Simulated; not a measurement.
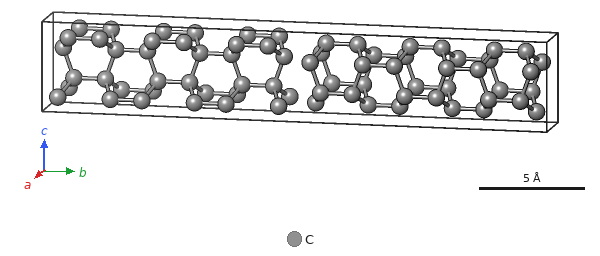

**Figure 1.** The structure as given in the input (ball-and-stick view of the cell 4 times as large as that of the calculation, set on its symmetry axes, seen slightly off an axis). An atom can appear more than once, as a periodic image. Near neighbours in the periodic cell (some may lie outside the picture): C has 3 C at 1.54 Å; C has 4 C at 1.54 Å.

# Run report: C, single-point calculation

System: C (12 atoms in the cell).
Method: DFT PBE, scalar-relativistic, plane waves, PAW, no spin polarisation.

The structure derives from an entry of the Crystallography Open Database. It belongs to a series of runs on one base structure; here: the crystal above the cut slid by 0.5 of the vector 1 a1 + 1 a2 (4.368 Å). Figures and captions count atoms from 1; the log counts them from 0 in places.

### The input
```yaml
crystal:
  lattice:
    - [-2.5220988435, 0.0, 0.0]
    - [-1.2610494218, -2.1842016693, 0.0]
    - [-1.8915741326, -1.0921008346, 12.3558]
  atoms:
    - { symbol: C, position: [-0.1354333333, -0.1354333333, 0.9375333333] }
    - { symbol: C, position: [0.1979, 0.1979, 0.2708666667] }
    - { symbol: C, position: [0.0312333333, 0.0312333333, 0.6042] }
    - { symbol: C, position: [0.6145666667, 0.6145666667, 0.1042] }
    - { symbol: C, position: [0.4479, 0.4479, 0.4375333333] }
    - { symbol: C, position: [0.2812333333, 0.2812333333, 0.7708666667] }
    - { symbol: C, position: [0.3020666667, 0.3020666667, 0.0625333333] }
    - { symbol: C, position: [0.1354, 0.1354, 0.3958666667] }
    - { symbol: C, position: [-0.0312666667, -0.0312666667, 0.7292] }
    - { symbol: C, position: [0.5520666667, 0.5520666667, 0.2292] }
    - { symbol: C, position: [0.3854, 0.3854, 0.5625333333] }
    - { symbol: C, position: [0.2187333333, 0.2187333333, 0.8958666667] }
basis:
  ecutwfc: 420
kpoints:
  mp_grid: { grid: [10, 10, 2] }
hamiltonian:
  xc: pbe
scf:
  occupations: { method: gaussian, width: 0.05 }
output:
  forces: true
  stress: true
  eigenvalues: true
  write_density: true
  write_potential: true
  elf: true
  volumetric_format: npy
```

Run on 2 threads of Arm Neoverse V2, 24 GiB of memory available, shared host.

Command:
```bash
dft run input.yaml --threads 2 --pin off --max-ram 5120MiB --backend cpu --events-out ev --progress --plain --runs-dir out
```

### Output
```
Warning: crystal.symmetry: narrowed to the stabiliser of the k-point mesh — unitary ops 4 → 2; excluded 2 operations that carry a point of the 10×10×2 mesh (shift [0, 0, 0]) off the mesh (the run samples exactly the mesh kpoints.mp_grid names, as under crystal.symmetry.detect: false, and its converged state has the mesh's symmetry, not the crystal's; ε∞, the Born charges and the force constants of a linear response (`dielectric:` by the response, `phonons.method: dfpt`) are averaged over those of the crystal's operations that the state keeps within a tolerance, where `mesh_tensors`, `unaveraged_element` or `gamma_mean_max_change_ev_ang2` stands beside them; a row that `dielectric.field_direction` solves alone is averaged likewise, with nothing beside; a Γ-centred mesh of equal divisions is mapped onto itself by every operation and keeps the whole group, as does a half-shifted one under kpoints.further_shifts: images)
Engine: dft, aarch64-unknown-linux-gnu
Pseudopotentials: kind: paw
Pseudopotential: C, paw, valence charge 4, recommended cutoff 420 eV (normal), C.paw
Functional definition: PBE
  parameter kappa = 0.804
  parameter beta = 0.06672455060314922
  exchange = pbe_x(kappa = kappa, mu = beta*pi^2/3)
  correlation = pbe_c(beta = beta)
Crystal: 12 atoms, lattice volume = 68.065 Å³
Basis set: ecut = 420 eV, 1343 PW (Γ), exchange–correlation on 36×36×180 points (8 copies of the dense FFT grid, shifted against one another)
Bands: 36, of which v1, the nominal top of the filled ones, is band 24 counted from 1 (23 counted from 0)
Symmetry: 2 space group operations
k-points: 62 of 200 (time reversal used)
Non-local potential: C, projectors of the file, l = 0: 2, l = 1: 2, l = 2: 1
PAW form: soft (Blöchl's): semilocal exchange-correlation on the pseudo side does not see the compensation charge
PAW one-centre angular grid: C, 110 points (default); XC on 64 Gauss nodes
Initial density: superposition of atomic densities (neutral atoms: chi_scale 0, normalization atom), corrected by the library's trained network
Initial wavefunctions: pseudopotential atomic-orbital guess
Functional: x = pbe(κ = 0.804, μ = 0.2195149727645171), c = pbe(β = 0.06672455060314922)
SCF iter   1: F=—  HF=-3005.032251 eV  |F-HF|=—  |Δ(HF+E_count)|=         —  Δρ=9.65e-3  dr2=6.99e-2  ethr=1.77e-3  ⟨swp⟩=5.8  Hψ=9595  notcnv=0  defer=151
preconditioner: auto → Kerker (q_TF=auto, 2.574 Å⁻¹)  [metal: Δε(μ)=0.018 eV  Ē_g=16.469 eV  σ=0.050 eV  W_gap=0.20  n_scr=10 (ndim 8)  ℏωp=31.2 eV  f_vac=0.000  D(μ)=1.78/eV (n_scr^D=8)]
SCF iter   2: F=—  HF=-3005.026513 eV  |F-HF|=—  |Δ(HF+E_count)|=   5.74e-3  Δρ=5.34e-3  dr2=3.59e-2  ethr=1.46e-4  ⟨swp⟩=1.1  Hψ=2735  notcnv=0  defer=219
SCF iter   3: F=—  HF=-3005.023432 eV  |F-HF|=—  |Δ(HF+E_count)|=   3.08e-3  Δρ=8.31e-4  dr2=1.08e-2  ethr=7.47e-5  ⟨swp⟩=1.5  Hψ=2250  notcnv=0  defer=219
SCF iter   4: F=—  HF=-3005.022276 eV  |F-HF|=—  |Δ(HF+E_count)|=   1.16e-3  Δρ=6.42e-4  dr2=3.25e-3  ethr=2.25e-5  ⟨swp⟩=1.1  Hψ=1905  notcnv=0  defer=219
SCF iter   5: F=—  HF=-3005.021721 eV  |F-HF|=—  |Δ(HF+E_count)|=   5.55e-4  Δρ=4.06e-4  dr2=2.18e-4  ethr=6.76e-6  ⟨swp⟩=2.0  Hψ=2218  notcnv=0  defer=219
SCF iter   6: F=—  HF=-3005.021689 eV  |F-HF|=—  |Δ(HF+E_count)|=   3.22e-5  Δρ=1.30e-4  dr2=2.54e-5  ethr=4.54e-7  ⟨swp⟩=2.2  Hψ=2832  notcnv=0  defer=219
SCF iter   7: F=—  HF=-3005.021698 eV  |F-HF|=—  |Δ(HF+E_count)|=   9.30e-6  Δρ=4.54e-5  dr2=2.50e-6  ethr=5.30e-8  ⟨swp⟩=2.5  Hψ=3054  notcnv=0  defer=334
SCF iter   8: F=—  HF=-3005.021697 eV  |F-HF|=—  |Δ(HF+E_count)|=   3.63e-7  Δρ=1.35e-5  dr2=6.68e-7  ethr=5.21e-9  ⟨swp⟩=2.6  Hψ=3074  notcnv=0  defer=338
SCF iter   9: F=-3005.021697 eV  HF=-3005.021697 eV  |F-HF|=5.66e-8  |Δ(HF+E_count)|=   1.35e-7  Δρ=5.85e-6  dr2=6.78e-8  ethr=2.08e-10  ⟨swp⟩=13.7  Hψ=15359  notcnv=0
SCF 1 converged in 9 iterations: F = -3005.021697 eV  dr2 = 6.78e-8
  greatest PAW one-centre occupation: 0.649 electrons in one spin orbital (limit 2), on the C atom at site 3 (counted from 0), in its partial waves of l = 0
```

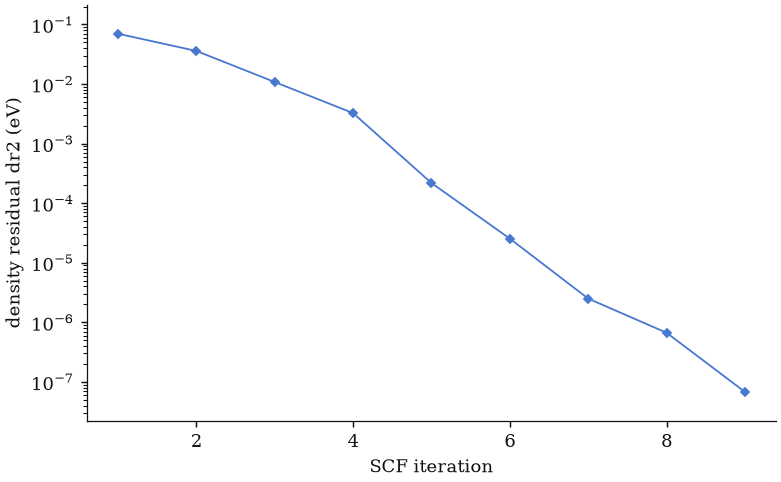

**Figure 2.** Convergence of the self-consistent field: density residual dr2 against the SCF iteration. The residual falls at every step.

```
SCF converged after 9 iterations
Free energy (F): -3005.021697 eV
Harris-Foulkes:  -3005.021697 eV  (|F-HF|=5.66e-8)
Internal energy: -3005.019726 eV  (E = F + TS)
E sigma→0 (E₀):  -3005.020712 eV
Entropy (-TS):   -0.001971 eV (-0.164 meV/atom)
Fermi energy:    13.659201 eV
--- Per-component energies (eV) ---
  E_band       = 214.033114
  E_kinetic    = 1105.002621
  E_local      = -722.152242  (includes V_loc(G=0)·N_el)
  E_nonlocal   = 320.773654
  E_hartree    = 157.117851
  E_xc         = -583.772135
  E_vxc        = -724.721673  (∫ρ·V_xc dr)
  E_paw        = -1190.008545  (= ΣΔE_a)
  E_vpaw       = -79.105104  (= ΣTr[D̂ρ^β])
  E_aug_tail   = 0.000105  (compensation charges beyond the density's cutoff)
  E_ewald      = -2091.981035
  E_smearing   = -0.001971  (= −TS)
  E_closure    = 0.000000  (closes the sum)
  Σ components = -3005.021697   (vs F -3005.021697, Δ=0.00e0)
--- Forces (eV/Å), atoms counted from 1 ---
  atom   1  C     -0.87623914    -0.50589690    -2.88873941
  atom   2  C      0.00343127     0.00198105    -0.12860012
  atom   3  C      0.03333050     0.01924337    -0.07764211
  atom   4  C      0.51607811     0.29795784     0.16704089
  atom   5  C      0.00785200     0.00453336    -0.04953858
  atom   6  C      0.31105605     0.17958830    -0.54518188
  atom   7  C     -0.87577413    -0.50562843     2.88613998
  atom   8  C      0.03458190     0.01996587     0.07835042
  atom   9  C      0.00484600     0.00279784     0.12727807
  atom  10  C      0.31294558     0.18067921     0.54478969
  atom  11  C      0.00892533     0.00515304     0.04961944
  atom  12  C      0.51895431     0.29961841    -0.16350632
  max |Σ_I F_I| component: 1.22e-5 eV/Å
--- Stress (GPa, compression-positive) ---
       -5.856628       6.064861       0.022626
        6.064861     -12.859726       0.013063
        0.022626       0.013063      38.129552
  P = ⅓ Tr σ = 6.4711 GPa (64.711 kbar)
--- Band table (eV; the first three rows and the last of 62) ---
  k-point 0: bands = ["-8.1704", "-7.4070", "-7.3827", "-5.1848", "-5.0751", "-2.3631", "0.0612", "3.9550", "4.2876", "9.5489", "10.1333", "10.4221", "10.4592", "10.4644", "10.8670", "11.2268", "11.5973", "11.6094", "12.1683", "12.6851", "13.2014", "13.2426", "13.4269", "13.7833", "18.5300", "18.7321", "18.7752", "18.8288", "19.3128", "19.8376", "20.2013", "20.7246", "20.7503", "20.7614", "20.8599", "21.1339"]
  k-point 1: bands = ["-8.0107", "-7.9385", "-6.4727", "-6.4092", "-3.5866", "-3.4957", "1.4164", "1.7230", "6.7383", "7.1741", "10.3079", "10.4458", "10.7416", "10.8893", "10.9301", "11.4399", "11.8904", "11.9914", "12.4051", "12.4799", "12.9252", "12.9928", "13.3258", "13.5719", "18.3797", "18.6247", "19.0527", "19.0662", "19.6376", "19.6472", "20.0057", "20.0620", "20.8321", "20.8510", "21.0989", "21.1909"]
  k-point 2: bands = ["-7.9230", "-7.2264", "-7.0714", "-5.0478", "-4.7340", "-2.1623", "0.3129", "3.9858", "4.6225", "9.2343", "9.3117", "9.4728", "9.9364", "10.0365", "10.2672", "10.5485", "10.6641", "10.9509", "11.5901", "11.9167", "12.2594", "12.3848", "12.9410", "13.8406", "18.1019", "18.7378", "19.2050", "19.4293", "19.8305", "20.1226", "20.3847", "20.7320", "21.0606", "21.4358", "21.6883", "21.8680"]
  k-point 61: bands = ["-3.0262", "-2.3285", "-2.3075", "-1.1286", "-0.7216", "-0.4870", "0.1236", "0.1523", "1.7192", "1.9071", "2.3920", "3.7333", "4.4093", "7.1523", "7.1624", "7.4028", "7.5236", "8.0539", "8.4127", "8.4217", "9.1267", "10.1373", "10.1663", "10.2848", "16.6415", "17.9948", "18.6215", "19.2599", "20.1658", "20.2922", "20.7783", "21.0615", "22.0021", "22.3897", "22.4291", "22.4325"]
```

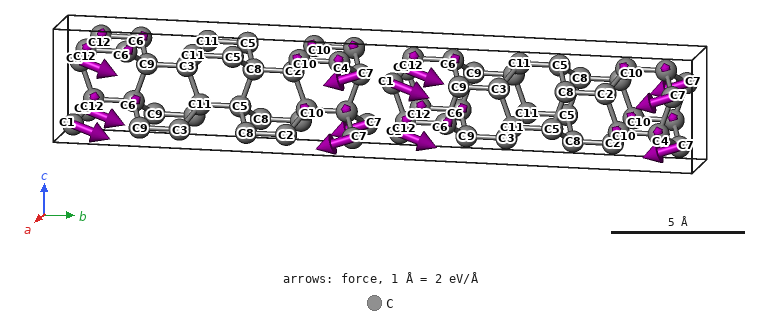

**Figure 3.** Forces on the atoms as pink arrows (ball-and-stick view of the cell 4 times as large as that of the calculation, set on its symmetry axes, seen slightly off an axis; atoms are numbered from 1 in the order of the input); the smallest are left out. The largest act on C1, C7 (3.06 eV/Å). The geometry is not a stationary point of this energy.

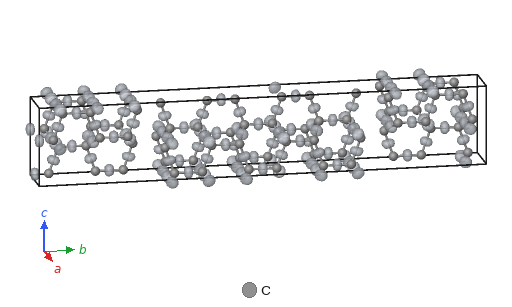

**Figure 4.** Isosurface of the ELF at 0.85 (grey), seen slightly off an axis. Core shells and regions of very low density are left out. Sticks mark near contacts. The outline is the cell set on symmetry axes. Values along the shortest contacts: C–C (1.54 Å): the ELF peaks at about 0.95 between the atoms (a covalent bond). In a PAW calculation such maps are meaningful between the atoms, not at the nuclei.

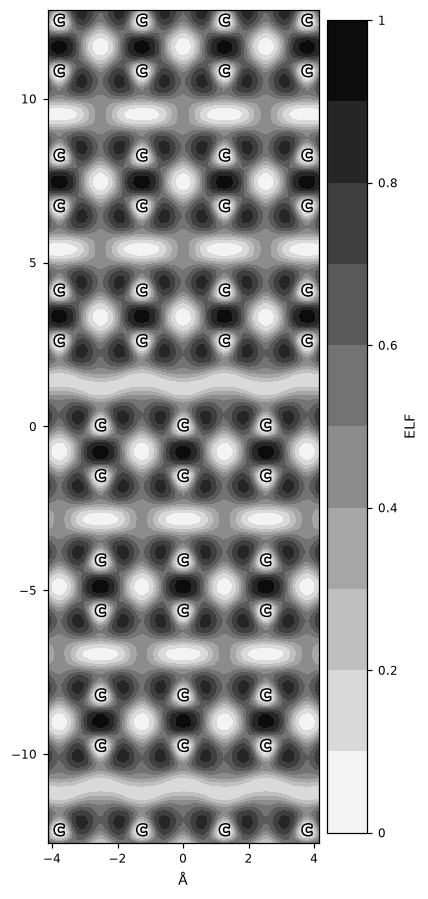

**Figure 5.** ELF on the (001) plane of the conventional cell. The section cuts through C sites.

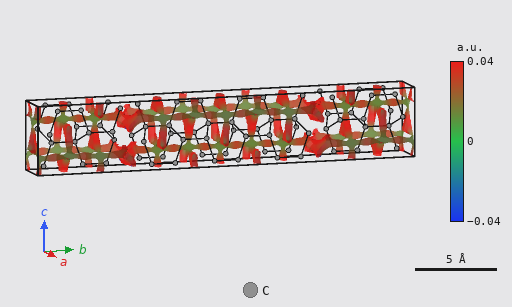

**Figure 6.** Non-covalent interaction (NCI) plot: the surface where the reduced density gradient is 0.5, for densities under 0.05 a.u., coloured by sign(λ₂)ρ; seen slightly off an axis. The outline is the cell set on symmetry axes.

### Summary

```csv
quantity,value
outcome,converged
space group (tolerance 0.01 Å),Fmm2 (42)
electrons treated,48
free energy,−3005.0217 eV
Fermi energy,13.659 eV
gap on the k-point mesh,none (metallic)
pressure,6.47 GPa
largest force (length of the vector),3.061 eV/Å
wall time,7.6 s (CPU time 15 s)
peak memory,0.37 GiB
```

### Notes

The program warns: the k-point mesh lowers the symmetry that the run can use.
